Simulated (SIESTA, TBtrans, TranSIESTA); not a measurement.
# Green-function transport: 1,2-ethanediamine between two Au chains (relaxed at zero bias, lead layers held), part 4 of 4

The experiment to be met: break-junction conductances of alkanediamines with 2 to 8 carbon atoms on gold decay with β = 0.91 ± 0.03 per methylene group (Single-molecule circuits with well-defined molecular conductance (2006), arXiv cond-mat/0603281). A study of how the conductance of 1,2-ethanediamine between two Au chains (relaxed at zero bias, lead layers held) changes with the level of theory. The current runs along the third cell vector; the first and last atoms are layers of the leads.

SIESTA 5.4.2, TranSIESTA 5.4.2 and TBtrans 5.4.2; PBE, numerical atomic orbitals (DZP), PseudoDojo norm-conserving files converted to PSML; other levels are named step by step (the session's first sound run).

So far, conductance (G₀): step 5 (T(E) at 0 V, case PBE, DZP) 0.0402; step 7 (T(E) at 0 V, case basis TZP, energy shift 0.002 Ry) 0.0352; step 9 (T(E) at 0 V, case basis SZP) 0.0369; step 11 (transmission at zero bias, case basis DZ) 0.0381; step 13 (transmission at zero bias, case basis TZP) 0.0428. Also open channels of the lead: step 5 1.000; step 13 1.000.

**14. The ladder of levels (continued)**

1e-10 stands for smaller values and for energies where a level's lead has no channel. Table of transmission by energy, zero at the Fermi level:

| energy (eV) | PBE, DZP | basis TZP, energy shift 0.002 Ry | basis SZP | basis DZ | basis TZP |
| --- | --- | --- | --- | --- | --- |
| -2.000 | 0.0924 | 0.126 | 0.0555 | 0.0323 | 0.0923 |
| -1.925 | 0.818 | 0.108 | 0.0436 | 0.00964 | 0.204 |
| -1.500 | 0.00868 | 0.00824 | 0.0132 | 0.0284 | 0.00817 |
| -1.175 | 0.0347 | 0.0289 | 0.00951 | 0.0574 | 0.0336 |
| -1.000 | 0.0565 | 0.0602 | 0.0215 | 0.0351 | 0.0563 |
| -0.500 | 0.0336 | 0.0375 | 0.0291 | 0.0266 | 0.0333 |
| -0.100 | 0.0477 | 0.0512 | 0.0271 | 0.0379 | 0.0515 |
| 0.000 | 0.0375 | 0.0340 | 0.0376 | 0.0392 | 0.0399 |
| 0.500 | 0.0177 | 0.0162 | 0.0203 | 0.0223 | 0.0176 |
| 1.000 | 0.0141 | 0.0130 | 0.0224 | 0.0197 | 0.0141 |
| 1.500 | 0.0135 | 0.0128 | 0.0369 | 0.0195 | 0.0136 |
| 2.000 | 0.0156 | 0.0145 | 0.117 | 0.0229 | 0.0158 |

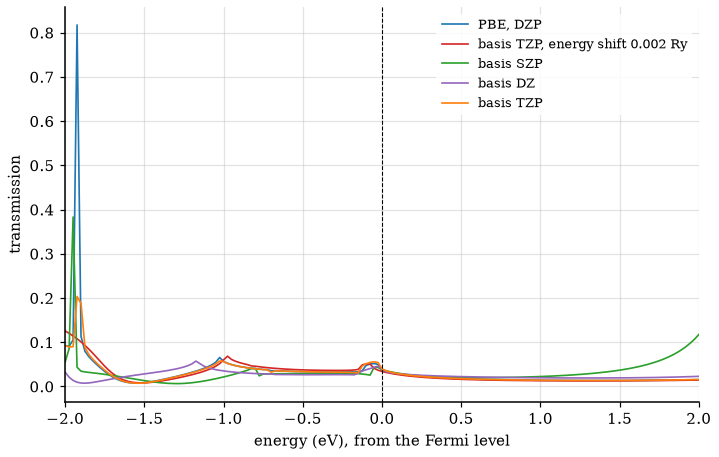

Transmission, plotted against energy.

**15. The electrode run with other settings**

This step: PBE, numerical atomic orbitals (dzvp), PseudoDojo norm-conserving files converted to PSML; periodic bulk run (SIESTA 5.4.2).

System of this step: principal layer of the lead. The cell holds 3 atoms: 3 Au. Cell: a = 9.000 Å, b = 9.000 Å, c = 7.800 Å, α = 90.0°, β = 90.0°, γ = 90.0°. Vacuum lies along a and b. The structure's axis is c.

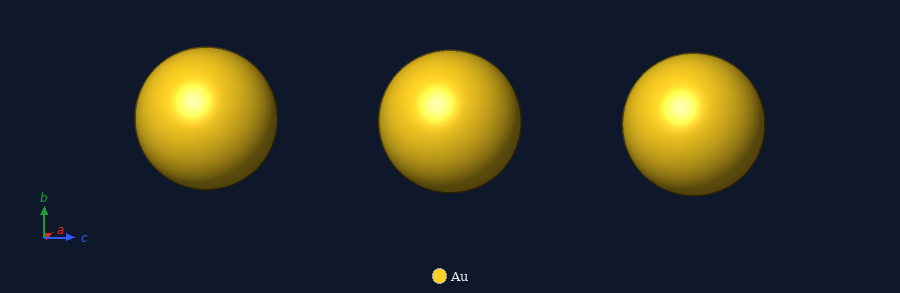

The cell of this step (gold yellow).

The input, ELEC.fdf:

```
SystemLabel ELEC
NumberOfAtoms 3
NumberOfSpecies 4
%block ChemicalSpeciesLabel
  1 79 Au
  2 7 N
  3 1 H
  4 6 C
%endblock ChemicalSpeciesLabel
LatticeConstant 1.0 Ang
%block LatticeVectors
  9.000000 0.000000 0.000000
  0.000000 9.000000 0.000000
  0.000000 0.000000 7.800000
%endblock LatticeVectors
AtomicCoordinatesFormat Ang
%block AtomicCoordinatesAndAtomicSpecies
  4.500000 4.500000 1.300000 1
  4.500000 4.500000 3.900000 1
  4.500000 4.500000 6.500000 1
%endblock AtomicCoordinatesAndAtomicSpecies
XC.Functional GGA
XC.Authors PBE
PAO.BasisSize dzvp
PAO.EnergyShift 0.01 Ry
PAO.SplitNorm 0.15
Mesh.Cutoff 300 Ry
ElectronicTemperature 300 K
Spin non-polarized
MaxSCFIterations 100
SCF.MustConverge true
SCF.DM.Tolerance 0.0001
SCF.H.Tolerance 0.001 eV
SCF.Mixer.Method Pulay
SCF.Mixer.Weight 0.1
SCF.Mixer.History 10
WriteMullikenPop 1
%block kgrid.MonkhorstPack
  1 0 0 0.0
  0 1 0 0.0
  0 0 40 0.0
%endblock kgrid.MonkhorstPack
Diag.ParallelOverK true
TS.HS.Save true
```

Run with:

```sh
$ OMP_NUM_THREADS=1 mpirun -n 4 siesta ELEC.fdf > dzp.v0.lead.out
```

The program printed:

```text
[citations, the echo of the input, basis dumps, timers and the abort block are left out]
Parallelisations: MPI
NetCDF support
NetCDF-4 support
Lua support
DFT-D3 support

Runtime information:

                           ***********************
                           *  WELCOME TO SIESTA  *
                           ***********************

 NOTE: Siesta V5 introduces some new defaults for basis-set generation
 NOTE: which might lead to slightly different numerical results.
 NOTE: Please see the manual for full details and compatibility measures.

reinit: Reading from file ELEC.fdf

reinit: -----------------------------------------------------------------------
reinit: System Name:
reinit: -----------------------------------------------------------------------
reinit: System Label: ELEC
reinit: -----------------------------------------------------------------------

initatom: Reading input for the pseudopotentials and atomic orbitals ----------
Species number:   1 Atomic number:   79 Label: Au
Species number:   2 Atomic number:    7 Label: N
Species number:   3 Atomic number:    1 Label: H
Species number:   4 Atomic number:    6 Label: C

size_name: Incorrect basis-size option specified, active options are:
  SZ or MINIMAL
  SZP, SZSP, SZ1P, SZP1
  DZ
  DZP, DZSP, DZP1, DZ1P or STANDARD
  DZDP, DZP2, DZ2P
  TZ
  TZP, TZSP, TZP1, TZ1P
  TZDP, TZP2, TZ2P
  TZTP, TZP3, TZ3P

stopping program
stopping program
Stopping Program from Node:    0
Stopping Program from Node:    0
```

Wall time 0.59 s (4 MPI ranks of Intel Xeon 6975P-C (Granite Rapids), shared host); peak memory 0.24 GiB.

The program refused the input before any cycle.

The fault put into the input: an unknown basis size (basis = "dzvp").

The program knows SZ, DZ, TZ and their polarised forms alone.

**16. Outcome**

| Property | Result |
| --- | --- |
| conductance, PBE, DZP | 0.0402 G₀ |
| conductance, basis TZP, energy shift 0.002 Ry | 0.0352 G₀ |
| conductance, basis SZP | 0.0369 G₀ |
| conductance, basis DZ | 0.0381 G₀ |
| conductance, basis TZP | 0.0428 G₀ |
| largest force component left on a free atom in the relaxation shown, at its settings | 0.0491 eV/Å |

What this shows: The conductance is 0.0402 G0 by PBE, DZP and spans 0.0352 (basis TZP, energy shift 0.002 Ry) to 0.0428 G0 (basis TZP) over the 5 levels of the ladder counted here; side tests aren't counted. So the choice matters moderately. In the case PBE, DZP the junction passes 2.3 % of what the lead's channels allow (their thermal mean is 1.78). A band edge or a sharp feature lies within a few thermal energies of the Fermi level, so the conductance differs from T(E_F), and it and the thermopower move with small shifts of the levels. Among rungs that give a conductance the cost spans 1.3 to 2.7 core-minutes on shared hosts, where costs within about 30 % count as alike and the number of cycles enters too; among the ladder's rungs the cheapest within 10 % of the conductance by PBE, DZP is basis DZ, basis SZP or PBE, DZP, a match at the Fermi level that need not hold over the whole curve. Semilocal functionals misplace molecular levels, as a rule towards the Fermi level. A band edge of the lead lies within 0.04 eV of the Fermi level in the cases PBE, DZP, basis SZP, basis DZ and basis TZP, so small shifts move those values. The leads are evenly spaced chains of single atoms, an idealisation: real ones can dimerise or buckle, and some carry moments. Spin-orbit coupling is left out. Of the session's 18 records, 4 are not shown: repeated electrode runs and relaxations, cycles of the same form as earlier ones, some side tests of settings, or summaries that rest on unsound runs.

[Logs are printed without paths, hosts, clocks, repeated set-up lines and the standing remarks that a program may print on its own settings, such as how far it seeks lower states.]

[Hosts, paths, dates, database ids (printed as entryN), source tags and the programs' standing remarks are cut or masked in the printed files.]

[The hand estimate by Mott's formula is printed only where it lies within 25 % of the full integral.]
